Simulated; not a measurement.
# AlH4 (doublet): inputs that go wrong

3 inputs are run for AlH4 (doublet) as typed; the log has to tell whether the result can be used and what must change.

The runs use an electronic-structure code, Gaussian basis; the settings change from run to run.

30 further runs of the same task are left out: 12 for a known fault of the program, 6 that didn't finish, 12 set aside as unsound or not needed.

## 1. The system

The geometry is a PBE0/def2-TZVP stationary point (not a proven minimum).

5 atoms, charge 0, spin multiplicity 2.

Atoms are counted from 1 here; the program's logs count them from 0.

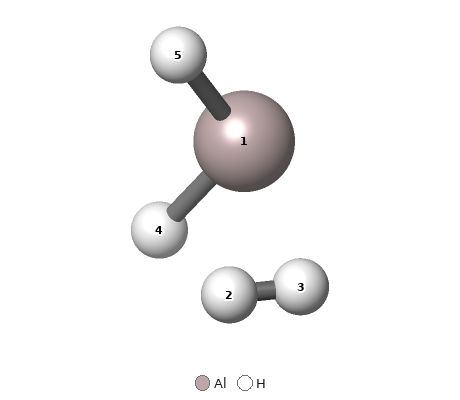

The structure; aluminium light grey, hydrogen white; atoms are numbered from 1 in the order of the file.

Coordinates:

```xyz
5
AlH4
Al   -0.0599    0.0001   -0.1328
H     0.4487    0.0018    1.9858
H    -0.3171   -0.0089    1.9564
H     0.7333    1.3833   -0.1888
H     0.7376   -1.3801   -0.1993
```

## 2. Attempt 1

in.yaml

```yaml
crystal:
  periodic: [false, false, false]
  atoms:
    - {symbol: Al, position_ang: [-0.059867, 0.000147, -0.132768]}
    - {symbol: H, position_ang: [0.448722, 0.001802, 1.985772]}
    - {symbol: H, position_ang: [-0.317066, -0.008906, 1.956389]}
    - {symbol: H, position_ang: [0.733301, 1.383310, -0.188797]}
    - {symbol: H, position_ang: [0.737612, -1.380129, -0.199290]}
basis:
  gaussian: {orbitals: 6-31G}
correlation: {active_space: {window: {electrons: 3, orbitals: 3}}}
magnetization: {spin_polarized: true, initial_magnetization: 1}
```

Command:

```console
$ dft run in.yaml --threads 1 --pin off --events-out ev --progress --plain --max-ram 2393MiB
```

The program printed:

```text
Error: invalid value for `correlation.active_space`: it starts from restricted Hartree–Fock orbitals; set hamiltonian.xc: hf without magnetization.spin_polarized
```

Run time: 0.03 s. Hardware: 1 thread of Intel Xeon Platinum 8488C, shared host.

What is wrong: The run was refused. An active space is asked on unrestricted orbitals. Cure: drop spin_polarized: true.

## 3. Attempt 2

in.yaml

```yaml
crystal:
  periodic: [false, false, false]
  atoms:
    - {symbol: Al, position_ang: [-0.059867, 0.000147, -0.132768]}
    - {symbol: H, position_ang: [0.448722, 0.001802, 1.985772]}
    - {symbol: H, position_ang: [-0.317066, -0.008906, 1.956389]}
    - {symbol: H, position_ang: [0.733301, 1.383310, -0.188797]}
    - {symbol: H, position_ang: [0.737612, -1.380129, -0.199290]}
basis:
  gaussian: {orbitals: 6-31G, fitting: {mean_field: def2-universal-jkfit}}
magnetization: {spin_polarized: false, initial_magnetization: 1}
correlation: {active_space: {window: {electrons: 3, orbitals: 3}, places: [1, 2]}}
```

Launched as before.

The program printed:

```text
Error: invalid value for `correlation.active_space`: name one of window, places and ras
```

Wall time 0.03 s (1 thread of Intel Xeon Platinum 8488C, shared host).

What is wrong: The run was refused. The active space is defined twice. Fix: keep one definition.

## 4. Attempt 3

in.yaml

```yaml
crystal:
  periodic: [false, false, false]
  atoms:
    - {symbol: Al, position_ang: [0.448722, 0.051802, 1.985772]}
    - {symbol: H, position_ang: [0.448722, 0.001802, 1.985772]}
    - {symbol: H, position_ang: [-0.317066, -0.008906, 1.956389]}
    - {symbol: H, position_ang: [0.733301, 1.383310, -0.188797]}
    - {symbol: H, position_ang: [0.737612, -1.380129, -0.199290]}
basis:
  gaussian: {orbitals: cc-pVDZ}
magnetization: {spin_polarized: false, initial_magnetization: 1}
correlation: {method: fic_mrcisd_q, electrons: outside_noble_gas, active_space: {window: {electrons: 3, orbitals: 4}, states: [{multiplicity: 2, weights: [0.5, 1, 0.5, 1]}, {multiplicity: 4, weights: [1]}], root: 0}}
accuracy: high
```

The command is unchanged.

The program printed:

```text
Functional definition: HF
  name "HF"
  cite "Fock, Z. Phys. 61, 126 (1930) doi:10.1007/BF01340294"
  parent pbe
  exchange = exact_x
  correlation = 0
732 factors; integrals over basis functions are off by at most 3.7e-9 eV
mean field evaluation 1: about -3859.0517 eV, gradient 1.3e1 eV
mean field evaluation 2: about -3859.1200 eV, gradient 1.3e1 eV
mean field evaluation 4: about -3859.8337 eV, gradient 1.6e0 eV
mean field evaluation 8: about -3859.7275 eV, gradient 5.4e-1 eV
mean field evaluation 16: about -3860.5562 eV, gradient 4.5e-8 eV
mean field evaluation 32: about -3860.2322 eV, gradient 1.1e-5 eV
mean field -3860.55624819 eV, -141.8728253419 hartree, gradient 6.0e-8 eV, S^2 0.750000; 4 other end points of the search recorded, 0 dependent functions left out
reference -3860.55624819 eV, -141.8728253419 hartree; 9, 8 occupied and 29, 30 virtual orbitals, 732 factors
state -3861.64481422 eV, -141.9128294057 hartree
state -3861.31360225 eV, -141.9006575905 hartree
state -3860.33534021 eV, -141.8647071234 hartree
state -3859.98467858 eV, -141.8518205463 hartree
contracted CI cycle   1: correlation 0.00000000 eV, 0.0000000000 hartree, residual 1.17e1 eV
contracted CI cycle   2: correlation -2.56326596 eV, -0.0941982866 hartree, residual 1.95e0 eV
contracted CI cycle   3: correlation -2.66906255 eV, -0.0980862397 hartree, residual 7.72e-1 eV
contracted CI cycle   4: correlation -2.69053782 eV, -0.0988754411 hartree, residual 3.90e-1 eV
contracted CI cycle   5: correlation -2.69498632 eV, -0.0990389205 hartree, residual 1.72e-1 eV
contracted CI cycle   6: correlation -2.69587464 eV, -0.0990715656 hartree, residual 8.29e-2 eV
contracted CI cycle   7: correlation -2.69608366 eV, -0.0990792470 hartree, residual 3.84e-2 eV
contracted CI cycle   8: correlation -2.69612289 eV, -0.0990806888 hartree, residual 1.53e-2 eV
contracted CI cycle   9: correlation -2.69612849 eV, -0.0990808945 hartree, residual 4.95e-3 eV
contracted CI cycle  10: correlation -2.69612916 eV, -0.0990809192 hartree, residual 2.01e-3 eV
contracted CI cycle  11: correlation -2.69612931 eV, -0.0990809245 hartree, residual 1.08e-3 eV
contracted CI cycle  12: correlation -2.69612935 eV, -0.0990809260 hartree, residual 5.14e-4 eV
contracted CI cycle  13: correlation -2.69612935 eV, -0.0990809263 hartree, residual 2.36e-4 eV
contracted CI cycle  14: correlation -2.69612936 eV, -0.0990809263 hartree, residual 1.23e-4 eV
contracted CI cycle  15: correlation -2.69612936 eV, -0.0990809264 hartree, residual 5.66e-5 eV
contracted CI cycle  16: correlation -2.69612936 eV, -0.0990809264 hartree, residual 2.23e-5 eV
contracted CI cycle  17: correlation -2.69612936 eV, -0.0990809264 hartree, residual 8.19e-6 eV
contracted CI cycle  18: correlation -2.69612936 eV, -0.0990809264 hartree, residual 3.17e-6 eV
contracted CI cycle  19: correlation -2.69612936 eV, -0.0990809264 hartree, residual 1.36e-6 eV
state -3861.64481422 eV, -141.9128294057 hartree; corrected -3864.56704722 eV, -142.0202194879 hartree
contracted CI cycle   1: correlation 0.00000000 eV, 0.0000000000 hartree, residual 1.16e1 eV
contracted CI cycle   2: correlation -2.57027218 eV, -0.0944557603 hartree, residual 1.92e0 eV
contracted CI cycle   3: correlation -2.69042931 eV, -0.0988714536 hartree, residual 9.24e-1 eV
contracted CI cycle   4: correlation -2.72609862 eV, -0.1001822766 hartree, residual 5.45e-1 eV
contracted CI cycle   5: correlation -2.73697676 eV, -0.1005820407 hartree, residual 2.81e-1 eV
contracted CI cycle   6: correlation -2.73977462 eV, -0.1006848602 hartree, residual 1.44e-1 eV
contracted CI cycle   7: correlation -2.74047747 eV, -0.1007106895 hartree, residual 6.75e-2 eV
contracted CI cycle   8: correlation -2.74060842 eV, -0.1007155017 hartree, residual 2.92e-2 eV
contracted CI cycle   9: correlation -2.74063358 eV, -0.1007164263 hartree, residual 1.33e-2 eV
contracted CI cycle  10: correlation -2.74064002 eV, -0.1007166630 hartree, residual 7.20e-3 eV
contracted CI cycle  11: correlation -2.74064146 eV, -0.1007167158 hartree, residual 2.83e-3 eV
contracted CI cycle  12: correlation -2.74064165 eV, -0.1007167231 hartree, residual 9.86e-4 eV
contracted CI cycle  13: correlation -2.74064168 eV, -0.1007167241 hartree, residual 3.66e-4 eV
contracted CI cycle  14: correlation -2.74064169 eV, -0.1007167243 hartree, residual 1.61e-4 eV
contracted CI cycle  15: correlation -2.74064169 eV, -0.1007167243 hartree, residual 6.82e-5 eV
contracted CI cycle  16: correlation -2.74064169 eV, -0.1007167243 hartree, residual 2.62e-5 eV
contracted CI cycle  17: correlation -2.74064169 eV, -0.1007167243 hartree, residual 9.86e-6 eV
contracted CI cycle  18: correlation -2.74064169 eV, -0.1007167243 hartree, residual 4.20e-6 eV
contracted CI cycle  19: correlation -2.74064169 eV, -0.1007167243 hartree, residual 2.15e-6 eV
contracted CI cycle  20: correlation -2.74064169 eV, -0.1007167243 hartree, residual 1.03e-6 eV
contracted CI cycle  21: correlation -2.74064169 eV, -0.1007167243 hartree, residual 4.54e-7 eV
contracted CI cycle  22: correlation -2.74064169 eV, -0.1007167243 hartree, residual 1.95e-7 eV
contracted CI cycle  23: correlation -2.74064169 eV, -0.1007167243 hartree, residual 8.29e-8 eV
state -3861.31360225 eV, -141.9006575905 hartree; corrected -3864.39012302 eV, -142.0137176431 hartree
contracted CI cycle   1: correlation 0.00000000 eV, 0.0000000000 hartree, residual 1.15e1 eV
contracted CI cycle   2: correlation -2.49531934 eV, -0.0917012943 hartree, residual 1.83e0 eV
contracted CI cycle   3: correlation -2.58970041 eV, -0.0951697348 hartree, residual 8.05e-1 eV
contracted CI cycle   4: correlation -2.61251052 eV, -0.0960079907 hartree, residual 4.28e-1 eV
contracted CI cycle   5: correlation -2.61869474 eV, -0.0962352566 hartree, residual 1.82e-1 eV
contracted CI cycle   6: correlation -2.61971540 eV, -0.0962727651 hartree, residual 8.06e-2 eV
contracted CI cycle   7: correlation -2.61991467 eV, -0.0962800881 hartree, residual 3.71e-2 eV
contracted CI cycle   8: correlation -2.61995304 eV, -0.0962814983 hartree, residual 1.51e-2 eV
contracted CI cycle   9: correlation -2.61995984 eV, -0.0962817483 hartree, residual 6.21e-3 eV
contracted CI cycle  10: correlation -2.61996208 eV, -0.0962818304 hartree, residual 5.18e-3 eV
contracted CI cycle  11: correlation -2.61996333 eV, -0.0962818765 hartree, residual 3.10e-3 eV
contracted CI cycle  12: correlation -2.61996362 eV, -0.0962818870 hartree, residual 1.33e-3 eV
contracted CI cycle  13: correlation -2.61996367 eV, -0.0962818892 hartree, residual 7.03e-4 eV
contracted CI cycle  14: correlation -2.61996369 eV, -0.0962818898 hartree, residual 3.87e-4 eV
contracted CI cycle  15: correlation -2.61996370 eV, -0.0962818900 hartree, residual 1.72e-4 eV
contracted CI cycle  16: correlation -2.61996370 eV, -0.0962818900 hartree, residual 7.30e-5 eV
contracted CI cycle  17: correlation -2.61996370 eV, -0.0962818900 hartree, residual 3.34e-5 eV
contracted CI cycle  18: correlation -2.61996370 eV, -0.0962818900 hartree, residual 1.50e-5 eV
contracted CI cycle  19: correlation -2.61996370 eV, -0.0962818900 hartree, residual 5.80e-6 eV
contracted CI cycle  20: correlation -2.61996370 eV, -0.0962818900 hartree, residual 2.33e-6 eV
contracted CI cycle  21: correlation -2.61996370 eV, -0.0962818900 hartree, residual 1.04e-6 eV
contracted CI cycle  22: correlation -2.61996370 eV, -0.0962818900 hartree, residual 4.74e-7 eV
state -3860.33534021 eV, -141.8647071234 hartree; corrected -3863.18072064 eV, -141.9692729258 hartree
contracted CI cycle   1: correlation 0.00000000 eV, 0.0000000000 hartree, residual 1.15e1 eV
contracted CI cycle   2: correlation -2.51357324 eV, -0.0923721127 hartree, residual 1.83e0 eV
contracted CI cycle   3: correlation -2.60994600 eV, -0.0959137463 hartree, residual 8.23e-1 eV
contracted CI cycle   4: correlation -2.63469689 eV, -0.0968233250 hartree, residual 4.60e-1 eV
contracted CI cycle   5: correlation -2.64230970 eV, -0.0971030905 hartree, residual 2.12e-1 eV
contracted CI cycle   6: correlation -2.64396174 eV, -0.0971638018 hartree, residual 1.13e-1 eV
contracted CI cycle   7: correlation -2.64448494 eV, -0.0971830291 hartree, residual 7.04e-2 eV
contracted CI cycle   8: correlation -2.64469932 eV, -0.0971909073 hartree, residual 4.60e-2 eV
contracted CI cycle   9: correlation -2.64479874 eV, -0.0971945611 hartree, residual 3.28e-2 eV
contracted CI cycle  10: correlation -2.64484758 eV, -0.0971963559 hartree, residual 2.00e-2 eV
contracted CI cycle  11: correlation -2.64485770 eV, -0.0971967277 hartree, residual 7.39e-3 eV
contracted CI cycle  12: correlation -2.64485912 eV, -0.0971967798 hartree, residual 2.93e-3 eV
contracted CI cycle  13: correlation -2.64485941 eV, -0.0971967905 hartree, residual 1.53e-3 eV
contracted CI cycle  14: correlation -2.64485949 eV, -0.0971967934 hartree, residual 7.56e-4 eV
contracted CI cycle  15: correlation -2.64485950 eV, -0.0971967940 hartree, residual 3.07e-4 eV
contracted CI cycle  16: correlation -2.64485951 eV, -0.0971967941 hartree, residual 1.24e-4 eV
contracted CI cycle  17: correlation -2.64485951 eV, -0.0971967942 hartree, residual 5.06e-5 eV
contracted CI cycle  18: correlation -2.64485951 eV, -0.0971967942 hartree, residual 2.10e-5 eV
contracted CI cycle  19: correlation -2.64485951 eV, -0.0971967942 hartree, residual 9.12e-6 eV
contracted CI cycle  20: correlation -2.64485951 eV, -0.0971967942 hartree, residual 4.52e-6 eV
contracted CI cycle  21: correlation -2.64485951 eV, -0.0971967942 hartree, residual 2.06e-6 eV
contracted CI cycle  22: correlation -2.64485951 eV, -0.0971967942 hartree, residual 9.00e-7 eV
contracted CI cycle  23: correlation -2.64485951 eV, -0.0971967942 hartree, residual 4.96e-7 eV
contracted CI cycle  24: correlation -2.64485951 eV, -0.0971967942 hartree, residual 4.30e-7 eV
contracted CI cycle  25: correlation -2.64485951 eV, -0.0971967942 hartree, residual 2.79e-7 eV
contracted CI cycle  26: correlation -2.64485951 eV, -0.0971967942 hartree, residual 1.26e-7 eV
contracted CI cycle  27: correlation -2.64485951 eV, -0.0971967942 hartree, residual 5.22e-8 eV
state -3859.98467858 eV, -141.8518205463 hartree; corrected -3862.87283107 eV, -141.9579581927 hartree
state -3860.55046416 eV, -141.8726127829 hartree
contracted CI cycle   1: correlation 0.00000000 eV, 0.0000000000 hartree, residual 1.14e1 eV
contracted CI cycle   2: correlation -2.53514104 eV, -0.0931647147 hartree, residual 1.78e0 eV
contracted CI cycle   3: correlation -2.65509460 eV, -0.0975729270 hartree, residual 9.79e-1 eV
contracted CI cycle   4: correlation -2.69386470 eV, -0.0989977016 hartree, residual 5.84e-1 eV
contracted CI cycle   5: correlation -2.70732144 eV, -0.0994922279 hartree, residual 3.07e-1 eV
contracted CI cycle   6: correlation -2.71066189 eV, -0.0996149873 hartree, residual 1.51e-1 eV
contracted CI cycle   7: correlation -2.71132283 eV, -0.0996392764 hartree, residual 6.74e-2 eV
contracted CI cycle   8: correlation -2.71145570 eV, -0.0996441589 hartree, residual 3.01e-2 eV
contracted CI cycle   9: correlation -2.71148349 eV, -0.0996451805 hartree, residual 1.52e-2 eV
contracted CI cycle  10: correlation -2.71149097 eV, -0.0996454553 hartree, residual 7.52e-3 eV
contracted CI cycle  11: correlation -2.71149235 eV, -0.0996455061 hartree, residual 2.62e-3 eV
contracted CI cycle  12: correlation -2.71149252 eV, -0.0996455120 hartree, residual 8.06e-4 eV
contracted CI cycle  13: correlation -2.71149253 eV, -0.0996455127 hartree, residual 3.44e-4 eV
contracted CI cycle  14: correlation -2.71149254 eV, -0.0996455129 hartree, residual 2.07e-4 eV
contracted CI cycle  15: correlation -2.71149254 eV, -0.0996455129 hartree, residual 1.10e-4 eV
contracted CI cycle  16: correlation -2.71149254 eV, -0.0996455130 hartree, residual 4.33e-5 eV
contracted CI cycle  17: correlation -2.71149254 eV, -0.0996455130 hartree, residual 1.74e-5 eV
contracted CI cycle  18: correlation -2.71149254 eV, -0.0996455130 hartree, residual 7.49e-6 eV
contracted CI cycle  19: correlation -2.71149254 eV, -0.0996455130 hartree, residual 2.43e-6 eV
contracted CI cycle  20: correlation -2.71149254 eV, -0.0996455130 hartree, residual 8.13e-7 eV
contracted CI cycle  21: correlation -2.71149254 eV, -0.0996455130 hartree, residual 3.80e-7 eV
state -3860.55046416 eV, -141.8726127829 hartree; corrected -3863.64650957 eV, -141.9863903529 hartree
Total energy: -3864.56704722 eV, -142.0202194879 hartree
```

Run time: 2.6 s. Hardware: 1 thread of Intel Xeon Platinum 8488C, shared host.

**Diagnosis.** The run converged, which proves nothing about the input. One atom lies on top of another. The shortest distance is 0.05 Å, against 0.77 Å in the geometry of step 1. Its energy belongs to another geometry. Cure: restore its position.

## 5. Summary

| attempt | level | ended | cause | time |
| --- | --- | --- | --- | --- |
| 1 | CASSCF(3,3)/6-31G | refused | an active space is asked on unrestricted orbitals | 0.03 s |
| 2 | CASSCF(3,3)/6-31G | refused | the active space is defined twice | 0.03 s |
| 3 | MRCISD+Q(3,4)/cc-pVDZ | converged | one atom lies on top of another | 2.6 s |

2 refused, 1 converged. The input that converges on a wrong geometry or spin is the dangerous one: no error points at it, so geometry and ⟨S²⟩ have to be checked.
